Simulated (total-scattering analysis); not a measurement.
# Structure factor of aqueous N(CH₃)₄⁺ and BF₄⁻, 0.9 mol of salt per kg of water

Aqueous N(CH₃)₄⁺ and BF₄⁻, 0.9 mol of salt per kg of water at 300 K, in a periodic box of 856 atoms; classical molecular dynamics, stiff harmonic cages for PF₆ and BF₄ with UFF radii; MMFF94 bonds, angles, torsions, charges and radii (Halgren, J. Comput. Chem. 17, 490 (1996)) in harmonic and 12-6 forms; SPC/E water (Berendsen, Grigera and Straatsma, J. Phys. Chem. 91, 6269 (1987)); charges of ions scaled by 0.85. The density is 1.02 g/cm³ at fixed volume. All curves are averages over 8.4 ps.

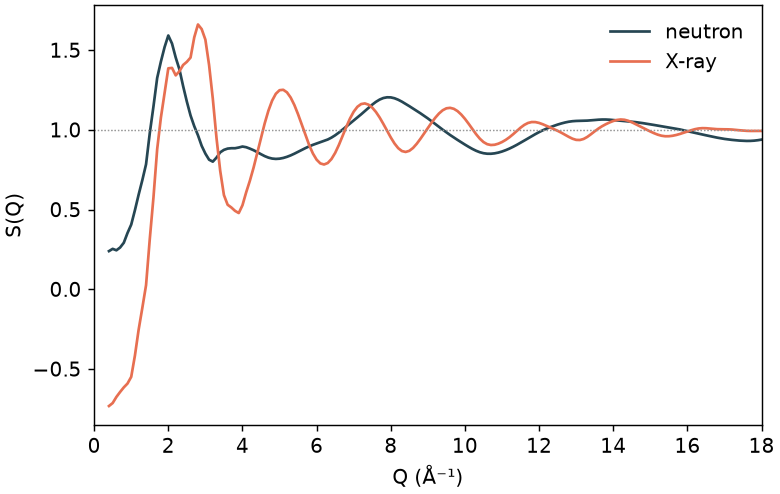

The X-ray curve is highest at Q = 2.81 Å⁻¹ (S ≈ 1.7), the neutron curve at 2.01 Å⁻¹ (S ≈ 1.6). The two differ because they weigh the pairs of atoms differently: O–O counts for 50 % with X-rays (at Q = 0, by the numbers of electrons) and 7 % with neutrons, H–H for 4 % and 46 %. For neutrons all hydrogen is taken as deuterium. For neutrons the sample is taken to hold ¹¹B alone, not the natural mixture. A peak at 2.81 Å⁻¹, the first clear one of the X-ray curve, means a repeat length of 2π/2.81 = 2.24 Å. S(Q) may fall below zero in this (Faber–Ziman) form, because a smooth part from the difference between the atoms, ⟨f²⟩ − ⟨f⟩², is taken off first.

Run time: 2.7 min on 1 thread of Arm Neoverse V1, shared host (LAMMPS, dynamics of 45300 steps in all, BH140C4NO64F4, 856 atoms).

[The MMFF94 radii named for the starting cell were scaled by 0.96; in molecules described by MMFF94, hydrogen bound to N, O or S took a small fixed 12-6 site in their place.]
